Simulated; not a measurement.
# Ru_Al in AlN (F-43m), charge 0, part 2 of 2

One charge state (0) of a substitutional impurity in AlN (F-43m), run in a cell of 54 host atoms with 1 Al taken out and 1 Ru put in.

Plane-wave PAW DFT, r2SCAN; relaxation and single points of a defect supercell.

So far: Starting point; Relaxing the atoms, r2SCAN.

## Step 2: Relaxing the atoms, r2SCAN (continued)

Level of this step: plane-wave PAW DFT, r2SCAN; relaxation of all atoms of a defect supercell; PAW set soft_1.

Relaxation path:

| step | energy less that of the first step (eV) | largest force component (eV/Å) |
| --- | --- | --- |
| 1 | 0.0000 | 4.5259 |
| 2 | -2.5267 | 1.6412 |
| 3 | -3.1441 | 0.1740 |
| 4 | -3.1494 | 0.0422 |
| 5 | -3.1502 | 0.0116 |

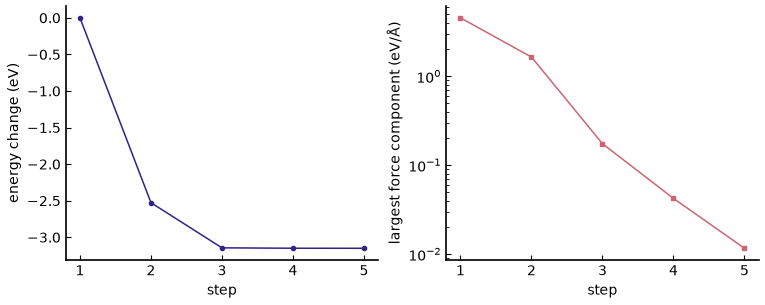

Energy and largest force along the relaxation.

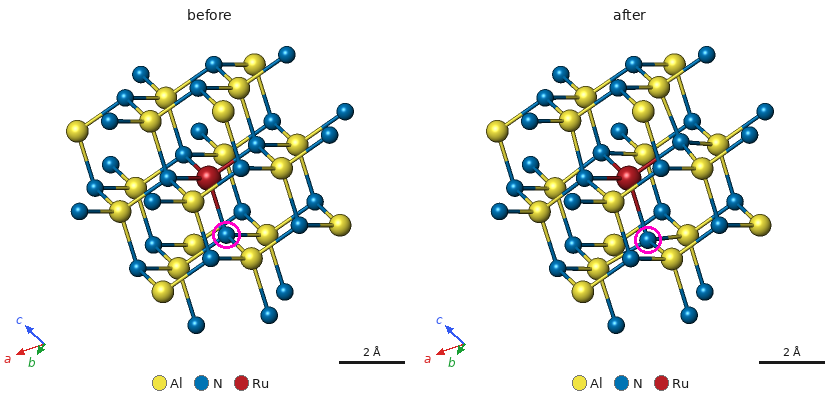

Before and after: the atoms that start within 5 Å of the centre. N34, which moves most, is ringed if it is among them.

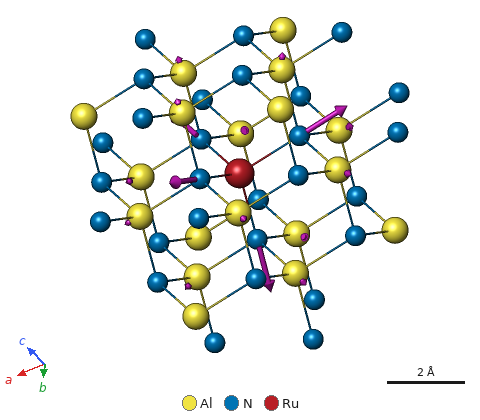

Displacements in the relaxation from the typed sites near the centre, exaggerated, the mean shift taken out; the longest in the cell stands for 0.17 Å.

The atoms that moved most (Å, from the sites as typed, ahead of the random displacement, the mean shift of all atoms taken out):

```
atom      dx      dy      dz  length
 N34  -0.097  -0.096   0.099   0.168
 N18   0.099  -0.096  -0.096   0.168
 N30  -0.096   0.098  -0.096   0.168
 N36   0.093   0.093   0.093   0.161
Al29  -0.020  -0.008  -0.020   0.029
Al33  -0.020  -0.020  -0.008   0.029
Al17  -0.008  -0.020  -0.020   0.029
 Al5   0.016  -0.018   0.008   0.026
```

The largest force component ends at 0.0116 eV/Å, within the tolerance of 0.02 eV/Å. The energy fell by 3.15 eV, counted from the randomly displaced start.

Neighbours of Ru35 at the end:

```
atom  distance (Å)
 N18         2.058
 N34         2.058
 N30         2.059
 N36         2.059
Al17         3.113
Al33         3.113
Al21         3.113
 Al5         3.113
Al23         3.113
Al13         3.113
Al29         3.114
Al51         3.114
Al25         3.114
Al47         3.114
Al31         3.114
Al53         3.115
```

## Step 3: Single point

The relaxed structure is kept and the sampling changed to a 2×2×2 shifted mesh. This run also reports how far each state near the gap is spread, and the spin density at the nuclei.

The sampling is now a 2×2×2 shifted mesh.

File q0_M5.point/input.yaml:

```yaml
crystal:
  checkpoint: "../q0_M5.relax.run"
  host: checkpoint
basis:
  ecutwfc: 500
  xc_grid: 2
hamiltonian:
  xc: r2scan
  pseudopotentials: { kind: paw, paw: { folder: soft_1 } }
kpoints:
  mp_grid: { grid: [2, 2, 2], shift: [0.5, 0.5, 0.5] }
magnetization:
  spin_polarized: true
  initial_magnetization: 5
  spin_locking: { lock_magnetization: hard }
scf:
  occupations: { method: fermi_dirac, width: 0.01 }
  max_iter: 100
output:
  forces: true
  eigenvalues: true
  charged_corrections:
    epsilon: 4.64
    static_epsilon: 8.51
    defect_position: [0.333333, 0.666667, 0.666667]
  eigenstates: { localisation: true }
  populations: true
  efg: {}
checkpoint:
  read: "../q0_M5.relax.run"
  write: "../q0_M5.point.run"
  compress: false
  write_wavefunctions: false
  write_every: 100000
```

The run is started by

```
dft run input.yaml --threads 4 --pin off --max-ram 7536MiB --backend cpu --events-out ev --progress --plain --runs-dir out
```

Numbers of over 12 decimals in the logs are rounded to 6 here.

The log of the run:

```text
[...]
crystal.checkpoint: the structure is that of <dir>, a `relax` run, at its step 5: its result, under r2scan at a charge of 0 e; 54 atoms read, 1 with a starting moment; crystal.structure_sha256 for this input is
Ru: output.efg is read without spin–orbit coupling, which moves field gradients at and beside such atoms by some per cent and up to a factor of two; PAW files take it under magnetization.noncollinear and magnetization.spin_orbit
[...]
Crystal: 54 atoms, lattice volume = 563.102 Å³
Basis set: ecut = 500 eV, 14331 PW (Γ), exchange–correlation on 144×144×144 points (8 copies of the dense FFT grid, shifted against one another)
Bands: 171, of which v1, the nominal top of the filled ones, is band 115 counted from 1 (114 counted from 0)
Symmetry: 1 space group operations
[...]
k-points: 4 of 8 (time reversal used)
[...]
Stability of the state it starts from, as read at its close in the collinear treatment: not read, because the mixer in use, unlike msr1, does not test its closes by its own steps (another_mixer); its run was given moments
Starting moments: Σ|m| = 5 μB on 1 of 54 sites; this step starts from the density that it was given
[...]
SCF iter  10: F=-30411.071201 eV  HF=-30411.071201 eV  |F-HF|=3.89e-9  |Δ(HF+E_count)|=   2.67e-8  Δρ=1.35e-6 (↑1.35e-6 ↓1.29e-6)  dr2=2.26e-8  dr2_τ=3.75e-10  dr2_m=4.27e-10  M=5.000 μB ∫|m|=5.033 μB  ethr=4.37e-11  ⟨swp⟩=9.4  Hψ=5175  notcnv=0
SCF 1 converged in 10 iterations: F = -30411.071201 eV  dr2 = 2.26e-8
[...]
this state was not tested for a lower state beside it, because the mixer in use, unlike msr1, does not test its closes by its own steps (another_mixer; see scf.mixing.algorithm and scf.lower_state_search)
SCF converged after 10 iterations
Magnetization: 5.0000 μB (117.0000 up, 112.0000 down)
Absolute magnetization: 5.0329 μB (∫|ρ↑−ρ↓|, with the PAW one-centre terms)
[...]
Per-site moments (μB) at R_I (Å): [(0.000157236, 0.779487), (2.6928131913990982e-5, 0.779673), (0.000158845, 0.779485), [... 51 left out ...]
Free energy (F): -30411.071201 eV
[...]
Internal energy: -30411.071201 eV  (E = F + TS)
E sigma→0 (E₀):  -30411.071201 eV
Fermi energy:    9.225255 (↑ 10.229203, ↓ 8.286693) eV
[...]
--- Forces (eV/Å), atoms counted from 1 ---
  atom   1  Al     0.04271712     0.03815755     0.03650655
  atom   2  N     -0.04230222    -0.03866112    -0.04031650
  [... 10 atoms left out ...]
  atom  13  Al     0.05623263    -0.00168458     0.00349231
  [... 4 atoms left out ...]
  atom  18  N     -0.12053880     0.04770256     0.05217030
  [... 6 atoms left out ...]
  atom  25  Al    -0.00567374     0.05747947     0.00524064
  [... 4 atoms left out ...]
  atom  30  N      0.05508619    -0.12508886     0.04975278
  atom  31  Al     0.05417155     0.05970158     0.01108116
  [... 2 atoms left out ...]
  atom  34  N      0.05451282     0.04771517    -0.12564379
  atom  35  Ru    -0.00513615     0.00725492     0.00180824
  atom  36  N     -0.06085710    -0.06669735    -0.06239766
  [... 10 atoms left out ...]
  atom  47  Al    -0.00043139     0.05891151     0.00193038
  [... 5 atoms left out ...]
  atom  53  Al     0.00429345     0.05597090     0.05738640
  [... 1 atom left out ...]
  max |Σ_I F_I| component: 1.82e-2 eV/Å
--- PAW observables at the nuclei: V_zz in 10²¹ V/m², potentials from the cell's mean, atoms counted from 1 ---
  [... 24 lines on atoms farther from the defect left out ...]
  atom  13  Al V_zz =    -0.591768   η = 0.4533   by run symmetry: allowed
            electrostatic potential = -1231.330543 V   contact ρ = 10108.230409 e/Å³   contact ρ_s (e/Å³): all electrons +0.119715, valence +0.115381
  [... 8 lines on atoms farther from the defect left out ...]
  atom  18  N  V_zz =    +1.196691   η = 0.0420   by run symmetry: allowed
[...]
atom  25  Al V_zz =    -0.589632   η = 0.4679   by run symmetry: allowed
[...]
atom  30  N  V_zz =    +1.199809   η = 0.0456   by run symmetry: allowed
[...]
atom  31  Al V_zz =    -0.538951   η = 0.7219   by run symmetry: allowed
[...]
atom  34  N  V_zz =    +1.197775   η = 0.0434   by run symmetry: allowed
[...]
atom  35  Ru V_zz =    +0.293446   η = 0.2934   by run symmetry: allowed
[...]
atom  36  N  V_zz =    +1.220014   η = 0.0032   by run symmetry: allowed
[...]
atom  47  Al V_zz =    -0.589399   η = 0.4368   by run symmetry: allowed
[...]
atom  53  Al V_zz =    -0.540498   η = 0.6908   by run symmetry: allowed
[...]
--- Band table (eV; the first three rows and the last of 8) ---
[...]
[... further k-points left out ...]
--- Löwdin populations: 54 sites ---
  site symbol       q [e]    m [muB]
     0     Al      1.8871     0.0002
     1      N      6.0463     0.0001
  [... 10 atoms left out ...]
    12     Al      1.9066     0.0137
  [... 4 atoms left out ...]
    17      N      5.9918     0.3174
  [... 6 atoms left out ...]
    24     Al      1.9066     0.0137
  [... 4 atoms left out ...]
    29      N      5.9919     0.3174
    30     Al      1.9062     0.0139
  [... 2 atoms left out ...]
    33      N      5.9918     0.3174
    34     Ru     14.7473     3.2295
    35      N      5.9935     0.3149
  [... 10 atoms left out ...]
    46     Al      1.9066     0.0137
  [... 5 atoms left out ...]
    52     Al      1.9062     0.0139
  [... 1 atom left out ...]
  spilling = 0.008025 (of n_electrons = 229.000000)
```

Wall time 1.9 min (4 threads of Arm Neoverse V1, shared host); peak memory 3.1 GiB.

Under r2SCAN at a 2×2×2 shifted mesh the largest force component on this structure is 0.13 eV/Å, so it isn't at rest in these settings.

States next to the filling edge at the first k-point, on the run's own zero (eigenstates.tsv). The participation number counts the atoms that a state is spread over, of 54; bands count from 0.

```
spin  band  energy (eV)  occupation  participation  largest share on  share
down   106        6.619        1.00           25.4               N50   0.09
down   107        6.687        1.00           28.6               N20   0.06
down   108        6.744        1.00           32.0               N54   0.07
down   109        6.745        1.00           32.0               N24   0.06
down   110        6.940        1.00           29.1                N2   0.06
down   111        6.941        1.00           29.1               N44   0.06
down   112        9.632        0.00            2.0              Ru35   0.70
down   113        9.632        0.00            2.0              Ru35   0.70
down   114       10.451        0.00            4.0              Ru35   0.48
down   115       10.604        0.00            4.1              Ru35   0.47
down   116       10.604        0.00            4.1              Ru35   0.47
  up   111        6.908        1.00           26.1               N44   0.07
  up   112        7.108        1.00            7.2              Ru35   0.32
  up   113        7.108        1.00            7.2              Ru35   0.32
  up   114        8.611        1.00            4.8              Ru35   0.38
  up   115        8.818        1.00            5.2              Ru35   0.36
  up   116        8.819        1.00            5.2              Ru35   0.36
  up   117       12.057        0.00           42.7              Ru35   0.07
  up   118       12.295        0.00           47.9               N10   0.03
  up   119       12.343        0.00           47.4               Al9   0.03
  up   120       12.343        0.00           47.4               Al9   0.03
  up   121       13.074        0.00           44.0              Al15   0.04
```

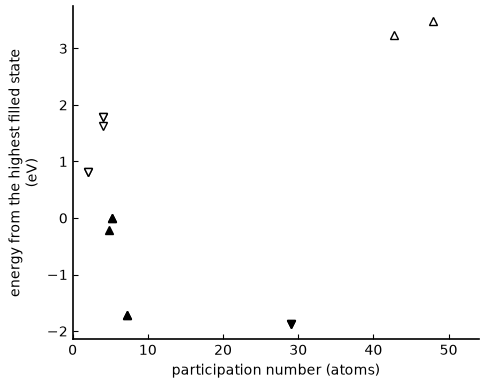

States next to the filling edge at the first k-point: energy against spread. Filled marks are occupied, open marks empty; triangles up and down are the spins.

Under r2SCAN at the first k-point of a 2×2×2 shifted mesh, the highest filled state is spin up, spread over 5 of 54 atoms, and the lowest empty one, 0.81 eV above it, is spin down, spread over 2 of 54 atoms.

Löwdin populations of the atoms near the centre, and their excess over far atoms of the same element, which can also hold differences between inequivalent host sites (the log counts sites from 0):

```csv
atom,distance from the centre (Å),electrons,excess
Ru35,0.01,14.747,-
N30,2.06,5.992,-0.058
N36,2.06,5.994,-0.057
N18,2.06,5.992,-0.058
N34,2.06,5.992,-0.058
Al25,3.11,1.907,0.020
Al31,3.11,1.906,0.019
Al13,3.11,1.907,0.020
```

The largest moments in the atoms' spheres: Ru35 2.40, N34 0.21, N30 0.21, N18 0.21, N36 0.21, N50 0.02 μB.

Contact couplings A = (2/3) μ0 ge μB gN μN ρs / (2S h), for each element's most abundant magnetic isotope:

```csv
atom,isotope,distance from the centre (Å),contact spin density (e/Å³),A (MHz)
Ru35,101Ru,0.01,-8.74,59.7
N36,14N,2.06,0.572,5.5
N30,14N,2.06,0.561,5.4
N34,14N,2.06,0.560,5.4
N18,14N,2.06,0.560,5.4
Al17,27Al,3.11,0.121,4.2
Al29,27Al,3.11,0.121,4.2
Al33,27Al,3.12,0.121,4.2
Al5,27Al,3.12,0.120,4.1
Al13,27Al,3.11,0.120,4.1
```

From the caveats of place-levels on the r2SCAN run of this state at a 2×2×2 shifted mesh, each cut to its opening words:

- charge 0 (5 μB): its alignment with the host at atomic sites is doubtful: the mean over the far sites moves by +0.1176 eV from their farther parts to their nearer, more than [...]
- charge 0 (5 μB): flagged: stability check not made

## Step 4: Summary of results

```yaml
charge: 0
total_moment: 5.00 μB, locked in the input
energy_over_the_lowest_state_of_this_charge_uncorrected: 0.17 eV
energy_gained_in_the_first_finished_relaxation_of_this_state_as_set_up: 3.15 eV, from the randomly displaced start
largest_displacement_from_the_ideal_sites: 0.17 Å
neighbours_of_ru35: N 2.06, N 2.06, N 2.06, N 2.06, Al 3.11, Al 3.11, Al 3.11, Al 3.11, Al 3.11, Al 3.11, Al 3.11, Al 3.11, Al 3.11, Al 3.11 Å
move_of_ru35_off_its_site: 0.01 Å
highest_filled_state_at_the_first_k_point: spin up, spread over 5 of 54 atoms
lowest_empty_state_at_the_first_k_point: 0.81 eV above it, spin down, spread over 2 of 54 atoms
largest_moment_in_an_atom_s_sphere: 2.40 μB on Ru35
largest_contact_hyperfine_coupling: 60 MHz (101Ru, Ru35)
```

In words: At charge 0 the cell relaxes by 3.15 eV from its start (a figure that depends in part on that start) in its first finished relaxation; after the last one (r2SCAN) atoms stand up to 0.17 Å from the ideal sites; at the first k-point the highest filled state is spread over 5 of 54 atoms and the lowest empty one lies 0.81 eV above it. place-levels (r2SCAN) holds charge 0 at 1 μB (lowest), 5 μB (0.17 eV over the lowest) and 3 μB (0.33 eV over the lowest), and puts (+1/0) at 2.48 eV and (0/−1) at 3.01 eV above the valence top, with a gap of 3.92 eV. Another run of this charge, with another spin or start, lies 0.17 eV lower under r2SCAN at a 2×2×2 shifted mesh, a margin that sampling or further relaxation can turn. The energy fell by 3.150 eV from the randomly displaced start; against the sites as typed, N34 ends farthest off, by 0.17 Å, once the mean shift is taken out. Limits: r2SCAN makes the gap too small and tends to spread out bound carriers; spin–orbit coupling, which can matter with heavy atoms, is left out; force components of up to 0.13 eV/Å remain in a run at the final settings.

[Logs are printed without paths, hosts, clocks, repeated set-up lines and the standing remarks that a program may print on its own settings, such as how far it seeks lower states.]

[Hosts, paths, dates, database ids (printed as entryN), source tags and the programs' standing remarks are cut or masked in the printed files.]

[A defect's name tells the site on which it was built; relaxed atoms can leave that site.]

[For some hosts the program warned that the k-mesh of the response run may be too coarse for force constants and the static dielectric constant; such warnings are not shown here.]
